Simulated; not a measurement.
## Functionals, potentials and the resistivity of CoPtO2 (R-3m)

Aim: compare λ and ρ(T) of CoPtO2 (R-3m) across functionals, potentials and cells. The first relaxation steps of the session are not shown, so no cell shown is the starting entry, unless a step says so.

Calculated with an electronic-structure code; DFT PBE, scalar-relativistic, plane waves, PAW, in the first sound run; inputs show where later runs differ.

The experiments to compare with:

“Nearly-free electrons in a 5d delafossite oxide metal” (2015, arxiv:1510.02439) reports for PtCoO2, by four-probe a.c. transport (single crystal microstructured by focused ion beam): in-plane resistivity at 300 K (in-plane resistivity at room temperature) 2.1 μΩ cm.

## 1. The cell after earlier relaxation steps

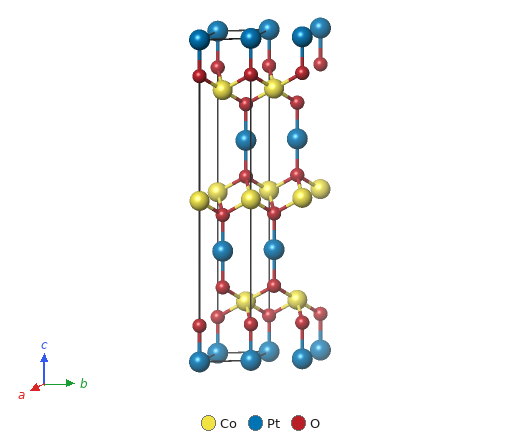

The cell as given, slightly off an axis (cobalt yellow, platinum blue, oxygen red). 1×2×1 cells are drawn. This picture shows the conventional cell, with its axes. Some periodic images of atoms are drawn too.

## 2. Relaxing tightly for phonons

Residual forces and stress shift phonon frequencies, so the cell is relaxed again, with tight thresholds and the mesh and smearing of this input. Earlier relaxation steps are not shown.

Contents of input.yaml:

```yaml
crystal:
  lattice:
    - [1.4264128051, 0.823539817, 5.9737333687]
    - [-1.4264128051, 0.823539817, 5.9737333687]
    - [0.0, -1.647079634, 5.9737333687]
  atoms:
    - { symbol: Co, position: [0.5, 0.5, 0.5] }
    - { symbol: Pt, position: [0.0, 0.0, 0.0] }
    - { symbol: O, position: [0.8876363369, 0.8876363369, 0.8876363369] }
    - { symbol: O, position: [0.1123636631, 0.1123636631, 0.1123636631] }
kpoints:
  mp_grid: { grid: [12, 12, 12] }
hamiltonian:
  xc: pbe
scf:
  occupations: { method: methfessel_paxton, width: 0.2 }
output:
  forces: true
  stress: true
  eigenvalues: true
relax:
  adjacent_minimum: "off"
  f_tol: 0.001
  max_steps: 60
  cell: { stress_tol: 0.01 }
```

The run is started by

```sh
dft run input.yaml --threads 8 --pin off --max-ram 16384MiB --backend cpu --events-out ev --progress --plain --runs-dir out
```

Numbers of over 12 decimals in the logs are rounded to 6 here.

What it wrote:

```text
[the first part of the log is left out]
  E_vpaw       = -843.249748  (= ΣTr[D̂ρ^β])
  E_aug_tail   = 0.005012  (compensation charges beyond the density's cutoff)
  E_ewald      = -5667.842258
  E_smearing   = -0.001764  (= −TS)
  E_closure    = -0.000000  (closes the sum)
  Σ components = -18782.420364   (vs F -18782.420364, Δ=0.00e0)
--- Forces (eV/Å), atoms counted from 1 ---
  atom   1  Co     0.00000000     0.00000000     0.00000000
  atom   2  Pt     0.00000000     0.00000000    -0.00000000
  atom   3  O     -0.00000000     0.00000000     0.00000273
  atom   4  O      0.00000000    -0.00000000    -0.00000273
  max |Σ_I F_I| component: 4.24e-22 eV/Å
--- Stress (GPa, compression-positive) ---
       -0.001965       0.000000      -0.000000
        0.000000      -0.001965       0.000000
       -0.000000       0.000000      -0.002366
  P = ⅓ Tr σ = -0.0021 GPa (-0.021 kbar)
--- Band table (eV; the first three rows and the last of 189) ---
  k-point 0: bands = ["-82.6352", "-79.6533", "-42.9400", "-42.9400", "-42.8986", "-37.2243", "-36.5400", "-36.5400", "-5.4247", "-3.5610", "6.5451", "9.1377", "9.6018", "9.6018", "11.5160", "12.7248", "12.7248", "12.9017", "12.9017", "14.1155", "14.1155", "14.4226", "14.4226", "14.5413", "17.8183", "17.8183", "18.6380", "21.4713", "24.7569"]
  k-point 1: bands = ["-82.6342", "-79.6528", "-42.9446", "-42.9411", "-42.8979", "-37.2223", "-36.5574", "-36.5443", "-5.3469", "-3.5550", "6.6464", "9.3246", "9.3786", "9.6392", "11.7081", "12.2996", "12.4923", "12.8209", "13.0818", "14.0276", "14.1453", "14.4054", "14.5619", "14.5805", "17.6603", "17.7556", "18.7548", "21.8781", "24.9469"]
  k-point 2: bands = ["-82.6317", "-79.6516", "-42.9571", "-42.9441", "-42.8959", "-37.2166", "-36.6048", "-36.5562", "-5.1263", "-3.5410", "6.9203", "8.9418", "9.7422", "9.7942", "11.4383", "11.9839", "12.0514", "12.6474", "13.5456", "13.6497", "14.1427", "14.4338", "14.7250", "14.8747", "17.3194", "17.5976", "19.0028", "22.8728", "25.4805"]
  k-point 188: bands = ["-82.6352", "-79.6532", "-42.9400", "-42.9400", "-42.8985", "-37.2243", "-36.5400", "-36.5400", "-5.1934", "-3.9242", "8.1400", "8.8143", "9.5472", "9.7400", "9.7400", "12.0591", "12.0591", "12.9100", "12.9100", "14.2059", "14.2059", "15.1536", "15.2398", "15.2398", "17.4098", "17.4098", "19.8810", "20.4170", "24.5995"]
--- Relaxed structure (4 steps of the walk, 4 accepted, 2 SCFs on fresh bases) ---
  F+E_penalty+E_count = -18782.42036414 eV   max|allowed force component| = 2.728e-6 eV/Å   (the final SCF, on the basis selected at the relaxed cell)
  cell:  # Å, volume = 42.1081 Å³
    - [1.426661, 0.823683, 5.972194]
    - [-1.426661, 0.823683, 5.972194]
    - [0, -1.647366, 5.972194]
  atoms:
    - { symbol: Co, position: [0.500000, 0.500000, 0.500000] }
    - { symbol: Pt, position: [0, 0, 0] }
    - { symbol: O, position: [0.887631, 0.887631, 0.887631] }
    - { symbol: O, position: [0.112369, 0.112369, 0.112369] }
```

The job ended after 9.2 s (8 threads of Arm Neoverse V2, shared host; peak memory 0.56 GiB).

This run has no spin polarisation although its electron count is odd.

Little changed from the start: no atom moved by 0.005 Å and no cell edge by 0.1 %.

Numbers from this step:

- pressure: -0.002099 GPa
- volume per atom: 10.53 Å³
- metallic on mesh: yes
- gap on the k-mesh: 0 eV

The largest force is now 2.7e-6 eV/Å and the largest stress component 0.0024 GPa.

## 3. Relaxing tightly for phonons (LDA, PAW)

The cell is relaxed at this level, with tight thresholds.

This step: DFT LDA, scalar-relativistic, plane waves, PAW.

input.yaml, as its differences from that of step 2:

```diff
@@ -13,3 +13,3 @@
 hamiltonian:
-  xc: pbe
+  xc: lda
 scf:
```

Total energies of two functionals don't compare.

What it wrote:

```text
[the first part of the log is left out]
  E_aug_tail   = 0.004931  (compensation charges beyond the density's cutoff)
  E_ewald      = -5800.165278
  E_core_change = 1.075963  (= ΣΔE_core)
  E_smearing   = 0.000265  (= −TS)
  E_closure    = -0.000000  (closes the sum)
  Σ components = -18416.991322   (vs F -18416.991322, Δ=0.00e0)
--- Forces (eV/Å), atoms counted from 1 ---
  atom   1  Co    -0.00000000     0.00000000     0.00000000
  atom   2  Pt     0.00000000    -0.00000000     0.00000000
  atom   3  O     -0.00000000     0.00000000     0.00001426
  atom   4  O      0.00000000    -0.00000000    -0.00001426
  max |Σ_I F_I| component: 9.25e-18 eV/Å
--- Stress (GPa, compression-positive) ---
       -0.000402       0.000000      -0.000000
        0.000000      -0.000402      -0.000000
       -0.000000      -0.000000      -0.000333
  P = ⅓ Tr σ = -0.0004 GPa (-0.004 kbar)
--- Band table (eV; the first three rows and the last of 189) ---
[...]
--- Relaxed structure (9 steps of the walk, 9 accepted, 3 SCFs on fresh bases) ---
[...]
cell:  # Å, volume = 39.2656 Å³
    - [1.390789, 0.802973, 5.860019]
    - [-1.390789, 0.802973, 5.860019]
    - [0, -1.605945, 5.860019]
  atoms:
    - { symbol: Co, position: [0.500000, 0.500000, 0.5] }
    - { symbol: Pt, position: [0, 0, 0] }
    - { symbol: O, position: [0.887685, 0.887685, 0.887685] }
    - { symbol: O, position: [0.112315, 0.112315, 0.112315] }
```

Wall time 18 s (8 threads); peak memory 0.55 GiB.

The steps of the relaxation:

| step | energy less that of the first step (eV) | largest force component (eV/Å) | pressure (GPa) | volume (Å³) |
| --- | --- | --- | --- | --- |
| 1 | 0.0000 | 0.1758 | -17.31 | 42.10 |
| 2 | -0.1547 | 0.4536 | -4.66 | 39.90 |
| 3 | -0.1730 | 0.1929 | 0.02 | 39.29 |
| 4 | -0.1742 | 0.0021 | 0.01 | 39.32 |
| 5 | -0.1742 | 0.0009 | 0.00 | 39.33 |
| 6 | -0.1742 | 0.0003 | 0.00 | 39.33 |
| 7 | -0.1624 | 0.0026 | -0.48 | 39.33 |
| 8 | -0.1629 | 0.0014 | 0.00 | 39.27 |
| 9 | -0.1630 | 0.0005 | 0.00 | 39.27 |
| 10 | -0.1625 | 0.0004 | -0.01 | 39.27 |
| 11 | -0.1625 | 0.0000 | 0.00 | 39.27 |
| 12 | -0.1625 | 0.0000 | 0.00 | 39.27 |

The log counts 3 steps on a newly chosen plane-wave basis, not all of them marked here; energy and pressure can jump at such steps.

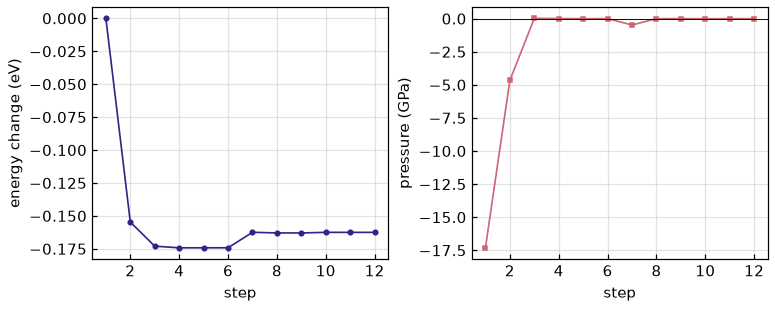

Energy and pressure along the relaxation.

| conventional cell, symmetrised | before | after | change |
| --- | --- | --- | --- |
| a (Å) | 2.853 | 2.782 | -2.5 % |
| b (Å) | 2.853 | 2.782 | -2.5 % |
| c (Å) | 17.921 | 17.580 | -1.9 % |
| volume (Å³/atom) | 10.53 | 9.82 | -6.7 % |

Numbers from this step:

- pressure: -3.79e-4 GPa
- volume per atom: 9.816 Å³

The largest force is now 1.4e-5 eV/Å and the largest stress component 4.0e-4 GPa, small enough for phonons.

## 4. Resistivity: LDA at its own relaxed cell

The functional sets the lattice constant, the bands and the force constants.

Contents of input.yaml:

```yaml
crystal:
  lattice:
    - [1.3907893041, 0.8029725791, 5.8600188476]
    - [-1.3907893041, 0.8029725791, 5.8600188476]
    - [0.0, -1.6059451582, 5.8600188476]
  atoms:
    - { symbol: Co, position: [0.5, 0.5, 0.5] }
    - { symbol: Pt, position: [0.0, 0.0, 0.0] }
    - { symbol: O, position: [0.8876853623, 0.8876853623, 0.8876853623] }
    - { symbol: O, position: [0.1123146377, 0.1123146377, 0.1123146377] }
kpoints:
  mp_grid: { grid: [6, 6, 6] }
hamiltonian:
  xc: lda
scf:
  occupations: { method: methfessel_paxton, width: 0.2 }
output:
  eigenvalues: true
phonons:
  method: dfpt
  qmesh: [2, 2, 2]
  temperatures: { t_max: 1000, t_step: 50 }
  qpath:
    path:
      - [[0.0, 0.0, 0.0], [0.5, 0.5, 0.5], [0.82081599, 0.17918401, 0.5]]
      - [[0.5, -0.17918401, 0.17918401], [0.5, 0.0, 0.0], [0.0, 0.0, 0.0], [0.339592, -0.339592, 0.0]]
      - [[0.660408, 0.0, 0.339592], [0.5, 0.0, 0.5], [0.0, 0.0, 0.0]]
    npoints: 10
  electrical_resistivity:
    mesh: [12, 12, 12]
    temperatures: [20.0, 50.0, 80.0, 100.0, 150.0, 200.0, 273.0, 300.0, 400.0, 500.0, 600.0, 800.0]
  superconductivity: { mesh: [12, 12, 12], eliashberg_equations: false }
  electron_occupations: "off"
```

What it wrote:

```text
[...]
Crystal: 4 atoms, lattice volume = 39.266 Å³
Basis set: ecut = 420 eV, 769 PW (Γ), exchange–correlation on 90×90×90 points (8 copies of the dense FFT grid, shifted against one another)
Bands: 29, of which v1, the nominal top of the filled ones, is band 24 counted from 1 (23 counted from 0)
Symmetry: 12 space group operations
k-points: 32 of 216
[...]
SCF iter   1: F=—  HF=-18417.149509 eV  |F-HF|=—  |Δ(HF+E_count)|=         —  Δρ=2.20e-2  dr2=1.37e-1  ethr=1.77e-3  ⟨swp⟩=5.2  Hψ=3540  notcnv=0
[...]
SCF iter   9: F=-18417.112412 eV  HF=-18417.112412 eV  |F-HF|=0.00e0  |Δ(HF+E_count)|=  2.18e-11  S|Δr|=    0.00e0  Δρ=1.01e-7  dr2=3.12e-12  ethr=1.00e-12  ⟨swp⟩=6.9  Hψ=4684  notcnv=0
SCF 1 converged in 9 iterations: F = -18417.112412 eV  dr2 = 3.12e-12
[...]
phonons: the bands overlap, so this run is a metal and interpolates without the dipole-dipole term. If the crystal is really an insulator or semiconductor, its LO-TO splitting is missing
NSCF: frozen V_eff on 32 k-points
[...]
DFPT response loops at q = (0, 0, 0) (fractional): preconditioner auto → Kerker (q_TF=auto, 2.811 Å⁻¹) (partly filled bands, converged f_vac=0.001); β = 1.00, the filter's whole step (`scf.mixing.beta` (0.50) is not read by the response loops under this deck's `scf.mixing.preconditioner`; to damp them name `kerker` or `kerker_dos`, under which they read `scf.mixing.beta`, and type it under 1.00, their step now; both keys bind the ground state too); Broyden in place of MSR1
[...]
SCF iter   1: F=—  HF=-18417.149509 eV  |F-HF|=—  |Δ(HF+E_count)|=         —  Δρ=2.20e-2  dr2=1.37e-1  ethr=1.77e-3  ⟨swp⟩=5.2  Hψ=3540  notcnv=0
[...]
SCF iter   9: F=-18417.112412 eV  HF=-18417.112412 eV  |F-HF|=7.28e-12  |Δ(HF+E_count)|=  2.18e-11  S|Δr|=    0.00e0  Δρ=1.00e-7  dr2=3.12e-12  ethr=1.00e-12  ⟨swp⟩=2.0  Hψ=2689  notcnv=0
SCF 2 converged in 9 iterations: F = -18417.112412 eV  dr2 = 3.12e-12
[...]
SCF converged after 9 iterations
Stability not checked: this state was not tested for a lower state beside it, because cold or Methfessel-Paxton smearing, or corrected tetrahedra, fill the levels in a way that the test cannot read (fill_not_monotonic; see scf.lower_state_search)
Free energy (F): -18417.112412 eV
[...]
Internal energy: -18417.111188 eV  (E = F + TS)
E sigma→0 (E₀):  -18417.112106 eV
Entropy (-TS):   -0.001224 eV (-0.306 meV/atom)
Fermi energy:    17.398914 eV
Step filling:    the computed levels leave a gap of 0.0000 eV = 0.0 smearing widths at the electron count; against every level under it full and every level over it empty, smearing changes F+E_penalty+E_count by -2.690 meV and its σ→0 estimate by -2.384 meV
[...]
--- Band table (eV; the first three rows and the last of 32) ---
  k-point 0: bands = [... 20 lower, 15.2766, 15.5779, 15.5779, 15.7361, 19.2145, 19.2145, 20.2489, 22.6436, ... 1 higher]
  k-point 1: bands = [... 20 lower, 15.3121, 15.5892, 15.9607, 16.1037, 18.6837, 18.9537, 20.5785, 24.1720, ... 1 higher]
  k-point 2: bands = [... 20 lower, 15.8262, 16.2919, 16.3027, 16.4487, 18.2800, 18.6215, 20.6937, 26.4823, ... 1 higher]
  k-point 31: bands = [... 20 lower, 15.3445, 16.4485, 16.5232, 16.5232, 18.7300, 18.7300, 21.3535, 21.7679, ... 1 higher]
--- Phonons (Γ-DFPT): 6 representative perturbations + reference (Σ response iterations 27) ---
  ASR residual: 2.044e-5 → 0.000e0 eV/Å²; symmetrization residual: 5.639e-7 eV/Å²
  ASR residual per site (eV/Å²): 1.45e-5 1.48e-5 2.04e-5 2.04e-5
  Γ frequencies (cm⁻¹): 0.00 0.00 0.00 167.84 167.84 302.88 515.65 515.65 702.74 702.74 719.64 726.66
--- Phonons (arbitrary-q DFPT): 4 irreducible q on the 2×2×2 mesh ---
  q = [0.0000, 0.0000, 0.0000] (star 1, of the zone-centre solve; hermiticity 3.66e-8, symmetrization 1.92e-13): -0.00 -0.00 -0.00 167.84 167.84 302.88 515.65 515.65 702.74 702.74 719.64 726.66
  q = [0.0000, 0.0000, -0.5000] (star 3, 9 solved perturbations on 68 of 216 k-point pairs; hermiticity 1.82e-8, symmetrization 1.63e-13): 127.30 176.14 190.64 290.90 319.86 447.09 546.81 571.28 603.62 629.12 667.36 722.50
  q = [0.0000, -0.5000, -0.5000] (star 3, 6 solved perturbations in 540 linear systems a pass and spin channel, the states on 112 of 216 k-point pairs; hermiticity 3.18e-8, symmetrization 1.33e-12): 122.94 170.62 185.78 300.74 339.46 447.59 506.09 567.26 616.85 664.40 678.09 730.26
[...]
sum rule: each row above includes the acoustic sum rule's correction from the zone centre's row sums; it moved no ω² by more than (0.59 cm⁻¹)²
  mesh force constants: q→R imaginary residual 2.98e-17; ASR residual 2.044e-5 → 0.000e0 eV/Å²; symmetrization residual 3.197e-14 eV/Å²
  interpolated dispersion: 73 rows × 12 modes
  density of states and harmonic sums: on the 26×26×26 q-mesh, interpolated from the force constants of a 2×2×2 supercell (no non-analytic term)
  largest difference from the sums on the solved wave vectors: F 5.37e-2 eV, S 8.60e-5 and C_V 3.23e-5 eV/K
  zero-point energy: 0.321043 eV/cell   skipped modes (ω ≤ 0): 3   left out of the sums: 1.42e-5 of the cell's modes: C_V's classical limit lies that fraction below 3 k_B per atom; for a crystal, a wire or a layer, F and S can be off by more, and a phonons.interpolated_qmesh denser along its periods is the remedy for the sampling
--- Electrical resistivity: potentials and phonons of a 2×2×2 supercell ---
  scattering by harmonic phonons alone, with no dipole-dipole term; scattering by other electrons, impurities, surfaces and spin disorder is left out, and so is spin–orbit coupling
  the resistivity is that of a variational response, whose dependence on the energy is improved iteratively
  at the Fermi level of each mesh (of a tensor a third of its trace):
           mesh   spin    states/(eV spin)  plasma energy (eV)         λ      λ_tr    ħω_log (meV)
       12×12×12                     0.2912              5.0705    0.0723    0.0722          19.297
          6×6×6                     9.9952              2.0403    0.1315    2.9413          29.436
          3×3×3                     0.7081              3.9675    0.1628    0.2240          29.664
  resistivity on the deck's mesh, µΩ·cm:
     T (K)       trace/3  mesh converged            xx            yy            zz    lowest order   relaxation time
     20.00     2.5402e-2              no     1.1917e-3     1.1917e-3     7.3824e-2       2.2042e-1         2.5952e-2
     50.00      1.6745e0              no     1.5871e-1     1.5871e-1      4.7061e0        4.3875e0          1.6911e0
     80.00      5.8273e0              no     5.5412e-1     5.5412e-1      1.6374e1        1.1469e1          5.8681e0
    100.00      9.0286e0              no     8.2555e-1     8.2555e-1      2.5435e1        1.6206e1          9.0814e0
    150.00      1.7236e1              no      1.4119e0      1.4119e0      4.8886e1        2.7192e1          1.7294e1
    200.00      2.5648e1              no      1.9610e0      1.9610e0      7.3023e1        3.7167e1          2.5673e1
    273.00      3.7456e1              no      2.7168e0      2.7168e0      1.0694e2        5.0555e1          3.7387e1
    300.00      4.1537e1              no      2.9854e0      2.9854e0      1.1864e2        5.5303e1          4.1427e1
    400.00      5.5304e1              no      3.9814e0      3.9814e0      1.5795e2        7.2965e1          5.5017e1
    500.00      6.7134e1              no      4.9968e0      4.9968e0      1.9141e2        9.1633e1          6.6652e1
    600.00      7.7866e1              no      6.1068e0      6.1068e0      2.2139e2        1.1170e2          7.7161e1
    800.00      9.5952e1              no      8.2820e0      8.2820e0      2.7129e2        1.5272e2          9.4818e1
  mean free path at 20 K (of a tensor a third of its trace): 279636 nm by what each carries, 79896 by the Fermi surface alone
[...]
Hall coefficient in a weak field at 50 K (a third of the trace): 6.944e-9 m³/C (as a tensor it moves by 25.9 % between the two finest meshes); by each state's relaxation time: 7.239e-9 m³/C; by a constant relaxation time: (none: it, or that of a finer mesh, parts from a neighbouring mesh's by over half of the finer one's)
[...]
the resistivity times a path that all electrons share, by the Fermi surface of the deck's mesh alone (a third of the trace): 1.367e-14 Ω·m²
  not converged in the mesh (λ; λ_tr; the resistivity at 20 K by 86.79 %; the resistivity at 50 K by 89.47 %; the resistivity at 80 K by 154.04 %; the resistivity at 100 K by 208.77 %; the resistivity at 150 K by 246.01 %; the resistivity at 200 K by 255.78 %; the resistivity at 273 K by 268.55 %; the resistivity at 300 K by 269.27 %; the resistivity at 400 K by 271.44 %; the resistivity at 500 K by 272.59 %; the res [...]
  vibrations of 8 cells: unjudged by the run; compare a larger repeat
  the changes of the potential over all sites missed a rigid shift's by 0.00 % (the site terms' by 0.00 %)
  between the force constants' wavevectors the phonons are obtained by Fourier interpolation alone: phonons.electron_occupations is off
--- Superconductivity: potentials and phonons of a 2×2×2 supercell ---
  pairing by harmonic phonons, in the closed forms alone; spin fluctuations are left out, and so is spin–orbit coupling
           mesh         λ    ħω_log (meV)  μ* declared at (meV)
       12×12×12    0.0723          19.297               26.559
          6×6×6    0.1315          29.436               49.192
          3×3×3    0.1628          29.664               44.658
  λ by the species' shares of the modes' patterns: Co 0.0044, Pt 0.0628, O 0.0052
  transition temperature on the deck's mesh (K), isotropic and anisotropic, restricted to the Fermi surface (FSR) and over the full bandwidth (FBW), and the last with the density of states resolved in a narrower window:
        μ*   McMillan   Allen–Dynes      iso. FSR      iso. FBW    aniso. FSR    aniso. FBW  narrow window
      0.08          -             -             -             -             -             -              -
      0.10          -             -             -             -             -             -              -
      0.12          -             -             -             -             -             -              -
      0.13          -             -             -             -             -             -              -
      0.14          -             -             -             -             -             -              -
      0.16          -             -             -             -             -             -              -
      0.20          -             -             -             -             -             -              -
  not judged without the Eliashberg equations: between neighbouring meshes, the two finest first, λ moves by 81.98 % and 23.75 %
  vibrations of 8 cells: unjudged by the run; compare a larger repeat
[...]
```

Wall time 2.2 min (8 threads); peak memory 1.2 GiB.

This step gave:

```yaml
zero_point_energy: 0.3210 eV/cell
share_of_imaginary_modes_in_the_plain_interpolation_between_solved_wavevectors: 0
highest_frequency_solved_or_plainly_interpolated: 730.3 cm⁻¹
debye_temperature_second_moment: 899 K
resistivity_at_300_k: 41.54 μΩ cm, mean of the axes
coupling_constant_lambda: 0.07229
density_of_states_at_the_fermi_level: 0.2912 states/eV a spin and cell
log_mean_phonon_energy_omega_log: 19.3 meV
transport_coupling_constant_lambda_tr: 0.08685, 0.08685, 0.04288 (xx, yy, zz)
drude_plasma_energy: 6.195, 6.195, 0.6043 eV (xx, yy, zz)
resistivity_times_mean_free_path: 11.15, 11.15, 387.7 × 10⁻¹⁶ Ω m² (xx, yy, zz)
second_moment_phonon_energy_omega: 26.56 meV
```

(Continued in part 2 of 5.)

[Logs are printed without paths, hosts, clocks, repeated set-up lines and the standing remarks that a program may print on its own settings, such as how far it seeks lower states.]

[Hosts, paths, dates, database ids (printed as entryN), source tags and the programs' standing remarks are cut or masked in the printed files.]
